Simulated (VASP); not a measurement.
**Phonon calculation of BN (part 1 of 3)**

The run: phonon calculation of BN (4 atoms in the cell). Method and program: Kohn-Sham DFT of a periodic cell, PBE, VASP PAW PBE potentials, recommended, no spin polarisation (VASP 6.6.1).

The structure derives from a Materials Project entry. It belongs to a series of runs on one base structure; here: dielectric tensors at the zone centre.

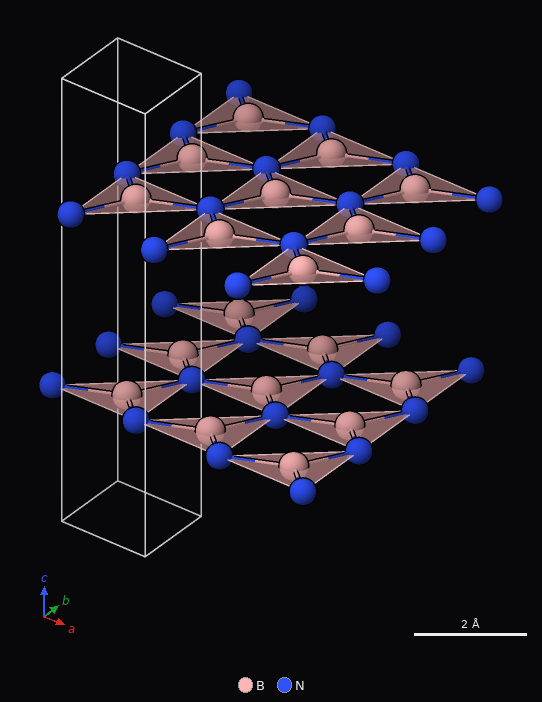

*The input geometry (polyhedral view of the cell of the calculation, repeated 3 × 3 × 1, seen slightly off an axis; polyhedra are completed across the faces of the cell). An atom can appear more than once, as a periodic image.*

INCAR:
```
ALGO = Normal ; EDIFF = 1E-8
ENCUT = 520 ; GGA = PE
IBRION = 8 ; ISIF = 2
ISMEAR = 0 ; LASPH = True
LCHARG = False ; LEPSILON = True
LREAL = False ; LWAVE = False
NELM = 100 ; NSW = 1
PREC = Accurate ; SIGMA = 0.01
```

KPOINTS:
```
k-points
0
Gamma
  12 12 4
```

POSCAR:
```
BN
1.0
    2.5121811542      0.0000000000      0.0000000000
   -1.2560905771      2.1756126984      0.0000000000
    0.0000000000      0.0000000000      8.3431560662
B N
2 2
Direct
    0.3333333333      0.6666666667      0.2500000000
    0.6666666667      0.3333333333      0.7500000000
    0.3333333333      0.6666666667      0.7500000000
    0.6666666667      0.3333333333      0.2500000000
```

Run as:
```bash
cat potpaw_PBE.64/B/POTCAR potpaw_PBE.64/N/POTCAR > POTCAR
mpirun -np 1 vasp_std > vasp.out
```

OSZICAR:
```
N       E                     dE             d eps       ncg     rms          rms(c)
DAV:   1     0.763499778560E+02    0.76350E+02   -0.80406E+03  1376   0.119E+03
DAV:   2    -0.332683779110E+02   -0.10962E+03   -0.99852E+02  2056   0.261E+02
DAV:   3    -0.388494334337E+02   -0.55811E+01   -0.55436E+01  1760   0.642E+01
DAV:   4    -0.389263775643E+02   -0.76944E-01   -0.76892E-01  1704   0.817E+00
DAV:   5    -0.389277642236E+02   -0.13867E-02   -0.13865E-02  1776   0.110E+00    0.112E+01
DAV:   6    -0.356357578862E+02    0.32920E+01   -0.82243E+00  1628   0.234E+01    0.505E+00
DAV:   7    -0.353147861836E+02    0.32097E+00   -0.53843E-01  1748   0.618E+00    0.314E+00
DAV:   8    -0.352077183515E+02    0.10707E+00   -0.38110E-01  1692   0.455E+00    0.481E-01
DAV:   9    -0.352050306595E+02    0.26877E-02   -0.16898E-02  1644   0.114E+00    0.194E-01
DAV:  10    -0.352069721361E+02   -0.19415E-02   -0.18595E-03  1548   0.390E-01    0.469E-02
DAV:  11    -0.352072067698E+02   -0.23463E-03   -0.25111E-04  1648   0.155E-01    0.291E-02
DAV:  12    -0.352072102825E+02   -0.35128E-05   -0.56272E-05  1628   0.660E-02    0.538E-03
DAV:  13    -0.352072107382E+02   -0.45568E-06   -0.31829E-06  1740   0.155E-02    0.140E-03
DAV:  14    -0.352072109720E+02   -0.23382E-06   -0.23560E-07  1640   0.482E-03    0.548E-04
DAV:  15    -0.352072109724E+02   -0.40109E-09   -0.83642E-09  1500   0.907E-04
   1 F= -.35207211E+02 E0= -.35207211E+02  d E =-.294963E-56
 Linear response reoptimize wavefunctions
DAV:   1    -0.352072109697E+02    0.27655E-08   -0.13215E-09  1200   0.345E-04
DAV:   2    -0.352072109697E+02   -0.38654E-11   -0.14810E-10  1080   0.145E-04
 Linear response G [H, r] |phi>, progress :
  Direction:   1
       N       E                     dE             d eps       ncg     rms
RMM:   1    -0.563386013901E+02   -0.56339E+02    0.56963E+01  2848   0.812E+01
RMM:   2    -0.573819506121E+02   -0.10433E+01   -0.34434E+00  2331   0.173E+01
RMM:   3    -0.574257911193E+02   -0.43841E-01   -0.40661E-02  2386   0.183E+00
RMM:   4    -0.574276540338E+02   -0.18629E-02   -0.12849E-03  2440   0.326E-01
RMM:   5    -0.574277176588E+02   -0.63625E-04   -0.18689E-04  2459   0.594E-02
RMM:   6    -0.574277217424E+02   -0.40837E-05   -0.16295E-04  2483   0.171E-02
RMM:   7    -0.574277236303E+02   -0.18878E-05   -0.17915E-04  2500   0.953E-03
RMM:   8    -0.574277237179E+02   -0.87672E-07   -0.17763E-04  2175   0.798E-03
RMM:   9    -0.574277244625E+02   -0.74460E-06   -0.13464E-04  1792   0.771E-03
RMM:  10    -0.574277244756E+02   -0.13098E-07   -0.17376E-04  1670   0.768E-03
RMM:  11    -0.574277244783E+02   -0.26666E-08   -0.14450E-04  1606   0.766E-03
 Linear response G [H, r] |phi>, progress :
  Direction:   2
       N       E                     dE             d eps       ncg     rms
RMM:   1    -0.599643589254E+02   -0.59964E+02   -0.10775E+01  2727   0.772E+01
RMM:   2    -0.610472560104E+02   -0.10829E+01   -0.22035E+00  2255   0.142E+01
RMM:   3    -0.610724294023E+02   -0.25173E-01   -0.26777E-02  2358   0.143E+00
RMM:   4    -0.610731917900E+02   -0.76239E-03   -0.84738E-04  2442   0.240E-01
RMM:   5    -0.610732141294E+02   -0.22339E-04   -0.16201E-04  2443   0.427E-02
RMM:   6    -0.610732152366E+02   -0.11072E-05   -0.14755E-04  2476   0.138E-02
RMM:   7    -0.610732167303E+02   -0.14937E-05   -0.16165E-04  2470   0.911E-03
RMM:   8    -0.610732171002E+02   -0.36991E-06   -0.16478E-04  2033   0.821E-03
RMM:   9    -0.610732170566E+02    0.43625E-07   -0.17034E-04  1740   0.808E-03
RMM:  10    -0.610732171927E+02   -0.13609E-06   -0.18317E-04  1602   0.805E-03
RMM:  11    -0.610732171731E+02    0.19569E-07   -0.17289E-04  1566   0.804E-03
 Linear response G [H, r] |phi>, progress :
  Direction:   3
       N       E                     dE             d eps       ncg     rms
RMM:   1    -0.559840930911E+02   -0.55984E+02    0.11094E+02  2400   0.912E+01
RMM:   2    -0.588678211597E+02   -0.28837E+01   -0.17946E+00  2248   0.119E+01
RMM:   3    -0.588983403343E+02   -0.30519E-01   -0.29399E-02  2446   0.128E+00
RMM:   4    -0.588991431996E+02   -0.80287E-03   -0.11403E-03  2465   0.259E-01
RMM:   5    -0.588991670635E+02   -0.23864E-04   -0.83563E-05  2471   0.425E-02
RMM:   6    -0.588991682247E+02   -0.11613E-05   -0.48274E-05  2411   0.122E-02
RMM:   7    -0.588991682822E+02   -0.57462E-07   -0.46199E-05  2159   0.574E-03
RMM:   8    -0.588991681794E+02    0.10274E-06   -0.45026E-05  2021   0.464E-03
RMM:   9    -0.588991682639E+02   -0.84444E-07   -0.45474E-05  1806   0.440E-03
RMM:  10    -0.588991682685E+02   -0.45586E-08   -0.45485E-05  1626   0.436E-03
RMM:  11    -0.588991683033E+02   -0.34857E-07   -0.44622E-05  1582   0.434E-03
 Linear response to external field (no local field effect), progress :
  Direction:   1
       N       E                     dE             d eps       ncg     rms          rms(c)
RMM:   1    -0.423128038886E+00   -0.42313E+00   -0.19320E+00  2504   0.365E+00
RMM:   2    -0.435465542143E+00   -0.12338E-01   -0.71636E-03  2377   0.443E-01
RMM:   3    -0.435584743336E+00   -0.11920E-03   -0.12749E-04  2304   0.530E-02
RMM:   4    -0.435586708171E+00   -0.19648E-05   -0.38551E-06  2406   0.902E-03
RMM:   5    -0.435586761691E+00   -0.53519E-07   -0.65509E-07  2330   0.169E-03
RMM:   6    -0.435586763724E+00   -0.20330E-08   -0.59329E-07  1813   0.711E-04
RMM:   7    -0.435586763752E+00   -0.28208E-10   -0.59058E-07  1406   0.573E-04
RMM:   8    -0.435586763708E+00    0.44385E-10   -0.58997E-07  1315   0.560E-04
RMM:   9    -0.435586766482E+00   -0.27747E-08   -0.61749E-07  1278   0.559E-04
RMM:  10    -0.435586769115E+00   -0.26330E-08   -0.65842E-07  1262   0.558E-04
 Linear response to external field (no local field effect), progress :
  Direction:   2
       N       E                     dE             d eps       ncg     rms          rms(c)
RMM:   1    -0.335790281635E+00   -0.33579E+00   -0.13294E+00  2430   0.349E+00
RMM:   2    -0.344741005636E+00   -0.89507E-02   -0.46116E-03  2354   0.408E-01
RMM:   3    -0.344823571196E+00   -0.82566E-04   -0.85561E-05  2326   0.473E-02
RMM:   4    -0.344825044081E+00   -0.14729E-05   -0.28417E-06  2444   0.834E-03
RMM:   5    -0.344825084025E+00   -0.39944E-07   -0.65679E-07  2352   0.159E-03
RMM:   6    -0.344825085537E+00   -0.15118E-08   -0.61065E-07  1861   0.697E-04
RMM:   7    -0.344825085441E+00    0.95639E-10   -0.60706E-07  1416   0.574E-04
RMM:   8    -0.344825085368E+00    0.73806E-10   -0.60630E-07  1348   0.564E-04
RMM:   9    -0.344825085410E+00   -0.42717E-10   -0.60661E-07  1317   0.564E-04
RMM:  10    -0.344825088031E+00   -0.26210E-08   -0.64211E-07  1279   0.564E-04
 Linear response to external field (no local field effect), progress :
  Direction:   3
       N       E                     dE             d eps       ncg     rms          rms(c)
RMM:   1    -0.176282457458E+00   -0.17628E+00   -0.28687E-01  2467   0.258E+00
RMM:   2    -0.177800470165E+00   -0.15180E-02   -0.28116E-03  2332   0.441E-01
RMM:   3    -0.177820636723E+00   -0.20167E-04   -0.26800E-05  2278   0.367E-02
RMM:   4    -0.177820999081E+00   -0.36236E-06   -0.70458E-07  2336   0.599E-03
RMM:   5    -0.177821007219E+00   -0.81384E-08   -0.83967E-08  2195   0.853E-04
 Linear response to external field, progress :
  Direction:   1
       N       E                     dE             d eps       ncg     rms          rms(c)
RMM:   1    -0.379845433368E+00   -0.37985E+00   -0.16345E+00  5496   0.348E+00
RMM:   2    -0.390106735922E+00   -0.10261E-01   -0.57435E-03  5263   0.409E-01    0.851E-01
RMM:   3    -0.386771603867E+00    0.33351E-02   -0.66550E-03  5154   0.629E-01    0.505E-01
RMM:   4    -0.403254597154E+00   -0.16483E-01   -0.92776E-03  5191   0.752E-01    0.863E-02
RMM:   5    -0.406852171860E+00   -0.35976E-02   -0.23411E-04  5099   0.135E-01    0.793E-03
RMM:   6    -0.407063875655E+00   -0.21170E-03    0.73174E-07  5461   0.195E-02    0.393E-03
RMM:   7    -0.407298761246E+00   -0.23489E-03    0.94722E-06  5119   0.964E-03    0.439E-04
RMM:   8    -0.407303213294E+00   -0.44520E-05    0.11185E-05  5513   0.148E-03    0.146E-04
RMM:   9    -0.407307534206E+00   -0.43209E-05    0.10173E-05  4820   0.849E-04    0.205E-05
RMM:  10    -0.407307105775E+00    0.42843E-06    0.11043E-05  3700   0.498E-04    0.513E-06
 Linear response to external field, progress :
  Direction:   2
       N       E                     dE             d eps       ncg     rms          rms(c)
RMM:   1    -0.379572974162E+00   -0.37957E+00   -0.16318E+00  5623   0.350E+00
RMM:   2    -0.390103708802E+00   -0.10531E-01   -0.58742E-03  5325   0.420E-01    0.851E-01
RMM:   3    -0.386770306817E+00    0.33334E-02   -0.66188E-03  5168   0.629E-01    0.505E-01
RMM:   4    -0.403238947710E+00   -0.16469E-01   -0.93121E-03  5186   0.752E-01    0.864E-02
RMM:   5    -0.406865928396E+00   -0.36270E-02   -0.25545E-04  5159   0.134E-01    0.792E-03
RMM:   6    -0.407050356263E+00   -0.18443E-03    0.15860E-05  5536   0.186E-02    0.406E-03
RMM:   7    -0.407297052414E+00   -0.24670E-03    0.14269E-05  5150   0.999E-03    0.438E-04
RMM:   8    -0.407303501609E+00   -0.64492E-05    0.11117E-05  5562   0.154E-03    0.144E-04
RMM:   9    -0.407306439723E+00   -0.29381E-05    0.12728E-05  4930   0.894E-04    0.427E-05
RMM:  10    -0.407306965026E+00   -0.52530E-06    0.13787E-05  4190   0.557E-04    0.677E-06
 Linear response to external field, progress :
  Direction:   3
       N       E                     dE             d eps       ncg     rms          rms(c)
RMM:   1    -0.176282457458E+00   -0.17628E+00   -0.28687E-01  2467   0.258E+00
RMM:   2    -0.177800470262E+00   -0.15180E-02   -0.28116E-03  2332   0.441E-01    0.674E-01
RMM:   3    -0.138713351362E+00    0.39087E-01   -0.35245E-02  2027   0.122E+00    0.323E-01
RMM:   4    -0.137303795596E+00    0.14096E-02   -0.32656E-02  2195   0.114E+00    0.117E-01
RMM:   5    -0.143941791651E+00   -0.66380E-02   -0.11657E-03  2242   0.246E-01    0.174E-02
RMM:   6    -0.143967157604E+00   -0.25366E-04   -0.72743E-05  2324   0.383E-02    0.890E-03
RMM:   7    -0.144297195565E+00   -0.33004E-03   -0.60119E-06  2288   0.170E-02    0.301E-03
RMM:   8    -0.144346895052E+00   -0.49699E-04   -0.99331E-07  2228   0.549E-03    0.483E-04
RMM:   9    -0.144345493602E+00    0.14015E-05   -0.94149E-08  2403   0.155E-03    0.784E-05
RMM:  10    -0.144343317201E+00    0.21764E-05   -0.40131E-08  2168   0.327E-04    0.412E-05
RMM:  11    -0.144343268515E+00    0.48686E-07   -0.35387E-08  1756   0.201E-04    0.695E-06
 Linear response DOF=           4
 Linear response progress:
  Degree of freedom:   1/  4
       N       E                     dE             d eps       ncg     rms          rms(c)
RMM:   1    -0.528373492062E-01   -0.52837E-01   -0.49007E-02 11899   0.181E+00
RMM:   2    -0.411997187195E-01    0.11638E-01   -0.97886E-04  8716   0.444E-01    0.205E-01
RMM:   3    -0.406528059532E-01    0.54691E-03    0.45732E-03  8701   0.158E-01    0.113E-01
RMM:   4    -0.410190075609E-01   -0.36620E-03    0.39514E-03  8376   0.161E-01    0.129E-02
RMM:   5    -0.414629002137E-01   -0.44389E-03   -0.23172E-04  9101   0.238E-02    0.199E-03
RMM:   6    -0.414419339501E-01    0.20966E-04   -0.57770E-05  9354   0.325E-03    0.840E-04
RMM:   7    -0.414304579822E-01    0.11476E-04   -0.29626E-05  9007   0.169E-03    0.104E-04
RMM:   8    -0.414309601742E-01   -0.50219E-06   -0.26302E-07  9647   0.312E-04    0.544E-05
RMM:   9    -0.414312266707E-01   -0.26650E-06   -0.10495E-05  9214   0.187E-04    0.175E-05
RMM:  10    -0.414314077204E-01   -0.18105E-06   -0.12273E-05  9461   0.103E-04    0.283E-06
RMM:  11    -0.414313224432E-01    0.85277E-07   -0.11408E-05  9174   0.829E-05    0.130E-06
RMM:  12    -0.414312973704E-01    0.25073E-07   -0.12154E-05  8624   0.772E-05    0.313E-07
RMM:  13    -0.414312999088E-01   -0.25384E-08   -0.12151E-05  5686   0.752E-05    0.119E-07
RMM:  14    -0.414313026825E-01   -0.27737E-08   -0.12023E-05  4997   0.751E-05    0.402E-08
 Linear response progress:
  Degree of freedom:   2/  4
       N       E                     dE             d eps       ncg     rms          rms(c)
RMM:   1    -0.492398362856E-01   -0.49240E-01    0.40163E-02  3217   0.147E+00
RMM:   2    -0.497645919918E-01   -0.52476E-03   -0.95419E-04  2751   0.240E-01    0.142E-01
RMM:   3    -0.494704601748E-01    0.29413E-03   -0.80460E-05  2839   0.653E-02    0.850E-02
RMM:   4    -0.492820708283E-01    0.18839E-03   -0.10568E-04  2737   0.735E-02    0.833E-03
RMM:   5    -0.491665876487E-01    0.11548E-03   -0.15648E-05  2700   0.246E-02    0.258E-03
RMM:   6    -0.491500471176E-01    0.16541E-04   -0.32084E-07  2791   0.767E-03    0.106E-03
RMM:   7    -0.491575842128E-01   -0.75371E-05   -0.23568E-07  2809   0.288E-03    0.409E-04
RMM:   8    -0.491606586233E-01   -0.30744E-05   -0.24676E-07  2843   0.131E-03    0.808E-05
RMM:   9    -0.491614016686E-01   -0.74305E-06   -0.39588E-08  2815   0.255E-04    0.321E-05
RMM:  10    -0.491615394966E-01   -0.13783E-06    0.86745E-09  2891   0.181E-04    0.850E-06
RMM:  11    -0.491615484884E-01   -0.89918E-08   -0.13883E-08  3117   0.916E-05    0.368E-06
 Linear response progress:
  Degree of freedom:   3/  4
       N       E                     dE             d eps       ncg     rms          rms(c)
RMM:   1    -0.237519407982E+00   -0.23752E+00    0.18195E-01 10131   0.387E+00
RMM:   2    -0.232917601731E+00    0.46018E-02   -0.82639E-03  8573   0.686E-01    0.269E-01
RMM:   3    -0.233728823037E+00   -0.81122E-03   -0.77143E-04  7874   0.269E-01    0.144E-01
RMM:   4    -0.236255916695E+00   -0.25271E-02   -0.72957E-04  7511   0.252E-01    0.261E-02
RMM:   5    -0.236341797846E+00   -0.85881E-04   -0.18564E-04  9210   0.490E-02    0.169E-03
RMM:   6    -0.236321906326E+00    0.19892E-04    0.75156E-05  9431   0.568E-03    0.108E-03
RMM:   7    -0.236305067151E+00    0.16839E-04    0.14040E-04  8901   0.196E-03    0.346E-04
RMM:   8    -0.236311193193E+00   -0.61260E-05    0.87642E-05  8523   0.926E-04    0.494E-05
RMM:   9    -0.236312219518E+00   -0.10263E-05    0.11744E-04  9444   0.503E-04    0.142E-05
RMM:  10    -0.236312855435E+00   -0.63592E-06    0.10928E-04  9640   0.358E-04    0.426E-06
RMM:  11    -0.236312629040E+00    0.22639E-06    0.11278E-04  9267   0.331E-04    0.186E-06
RMM:  12    -0.236312705025E+00   -0.75985E-07    0.11183E-04  8408   0.327E-04    0.393E-07
RMM:  13    -0.236312682908E+00    0.22117E-07    0.11253E-04  6433   0.325E-04    0.142E-07
RMM:  14    -0.236312677909E+00    0.49989E-08    0.11229E-04  5832   0.325E-04    0.437E-08
 Linear response progress:
  Degree of freedom:   4/  4
       N       E                     dE             d eps       ncg     rms          rms(c)
RMM:   1    -0.271406505427E+00   -0.27141E+00    0.17115E-01  2936   0.345E+00
RMM:   2    -0.272440065941E+00   -0.10336E-02   -0.27578E-03  2613   0.410E-01    0.192E-01
RMM:   3    -0.272616720364E+00   -0.17665E-03   -0.17887E-03  2616   0.278E-01    0.866E-02
RMM:   4    -0.273625375761E+00   -0.10087E-02   -0.96309E-04  2599   0.195E-01    0.142E-02
RMM:   5    -0.273480300000E+00    0.14508E-03   -0.24737E-05  2765   0.394E-02    0.266E-03
RMM:   6    -0.273509162646E+00   -0.28863E-04   -0.15123E-06  2867   0.767E-03    0.710E-04
RMM:   7    -0.273499607907E+00    0.95547E-05   -0.18049E-07  2762   0.291E-03    0.219E-04
RMM:   8    -0.273501224544E+00   -0.16166E-05   -0.99738E-08  2837   0.103E-03    0.109E-04
RMM:   9    -0.273500511936E+00    0.71261E-06   -0.55119E-08  2881   0.526E-04    0.238E-05
RMM:  10    -0.273500402100E+00    0.10984E-06   -0.21413E-08  3086   0.268E-04    0.606E-06
RMM:  11    -0.273500508306E+00   -0.10621E-06   -0.88545E-08  2896   0.240E-04    0.169E-06
RMM:  12    -0.273500479931E+00    0.28376E-07   -0.10163E-07  2817   0.227E-04    0.383E-07
RMM:  13    -0.273500475966E+00    0.39645E-08   -0.46420E-08  2303   0.223E-04    0.181E-07
 Linear response finished
```

Cost: the PBE phonon run behind this took 5.5 min of wall time on one MPI rank of Intel Xeon 6975P-C (Granite Rapids). The host was shared with other jobs.
